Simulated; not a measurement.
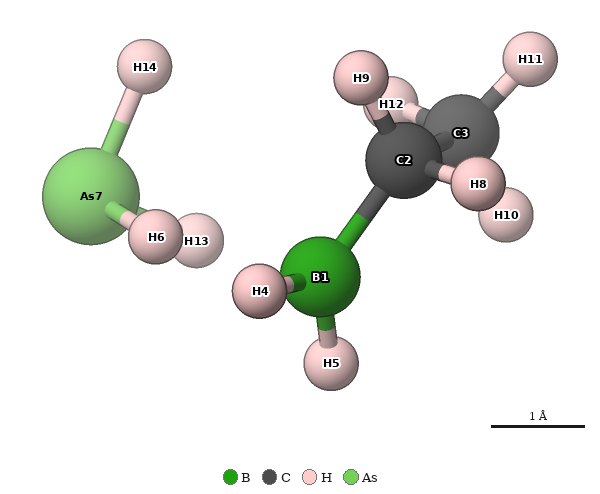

**Figure 1.** The structure (ball-and-stick view, seen at a tilt; atoms are numbered from 1 in the order of the input).

# Single-point calculation of C₂H₁₀AsB

The run: single-point calculation of C₂H₁₀AsB. Method and program: RKS PBE-D4/def2-SVP.

The geometry is the reactant side of a reaction. The reaction was set up to form B1–As7 and C2–H6 and to break B1–C2 and H6–As7 (atoms counted from 1 in the order of the input); sticks are drawn by distance alone. The geometry comes from this level: PBE0-D4/def2-TZVP.

## Input file
```yaml
crystal:
  periodic: [false, false, false]
  atoms:
    - {symbol: B, position_ang: [-0.552643, 1.094524, 0.594562]}
    - {symbol: C, position_ang: [0.199329, -0.160703, 1.127285]}
    - {symbol: C, position_ang: [-0.159696, -1.520653, 0.546869]}
    - {symbol: H, position_ang: [-0.160978, 2.193771, 0.885277]}
    - {symbol: H, position_ang: [-1.644065, 1.002265, 0.102864]}
    - {symbol: H, position_ang: [0.291478, 1.693413, -1.027273]}
    - {symbol: As, position_ang: [0.544541, 1.161299, -2.446071]}
    - {symbol: H, position_ang: [-0.095499, -0.129832, 2.194689]}
    - {symbol: H, position_ang: [1.283893, -0.011654, 1.156893]}
    - {symbol: H, position_ang: [-1.241633, -1.674490, 0.546037]}
    - {symbol: H, position_ang: [0.294751, -2.341916, 1.106906]}
    - {symbol: H, position_ang: [0.178763, -1.605759, -0.488830]}
    - {symbol: H, position_ang: [-0.546757, 0.110042, -2.341780]}
    - {symbol: H, position_ang: [1.608417, 0.189793, -1.957429]}
basis:
  gaussian: {orbitals: def2-SVP}
hamiltonian: {xc: pbe, dispersion: d4}
```

Launched with:
```bash
dft run in.yaml --threads 8 --pin off --events-out ev --progress --plain --max-ram 19148MiB
```

## Log
```
Functional definition: PBE
  name "PBE"
  cite "Perdew, Burke & Ernzerhof, Phys. Rev. Lett. 77, 3865 (1996) doi:10.1103/PhysRevLett.77.3865"
  parent pbe
  parameter kappa = 0.804
  parameter beta = 0.06672455060314922
  exchange = pbe_x(kappa = kappa, mu = beta*pi^2/3)
  correlation = pbe_c(beta = beta)
1413 factors; their error is unknown
mean field evaluation 1: about -63719.5040 eV, gradient 6.2e1 eV
mean field evaluation 2: about -63643.7199 eV, gradient 1.4e2 eV
mean field evaluation 4: about -63729.6367 eV, gradient 1.4e1 eV
mean field evaluation 8: about -63730.1854 eV, gradient 2.8e-1 eV
mean field evaluation 16: about -63730.1177 eV, gradient 4.8e-4 eV
mean field -63730.11772651 eV, -2342.0386286240 hartree, gradient 3.7e-5 eV, S^2 0.000000; 0 other end points of the search recorded, 0 dependent functions left out
reference -63730.11776270 eV, -2342.0386299540 hartree; 30, 30 occupied and 94, 94 virtual orbitals, 1413 factors
Total energy: -63730.37882512 eV, -2342.0482238208 hartree
```

## Summary

| quantity | value |
| --- | --- |
| outcome | converged |
| total energy | −63730.3788 eV |
| mean-field energy | −63730.1178 eV |
| dispersion energy | −0.2611 eV |
| SCF solution under orbital rotations | stable |
| hardware | 8 threads of Arm Neoverse V2, 23 GiB of memory available, shared host |
| wall time | 0.7 s (CPU time 4.4 s) |
| peak memory | 0.59 GiB |
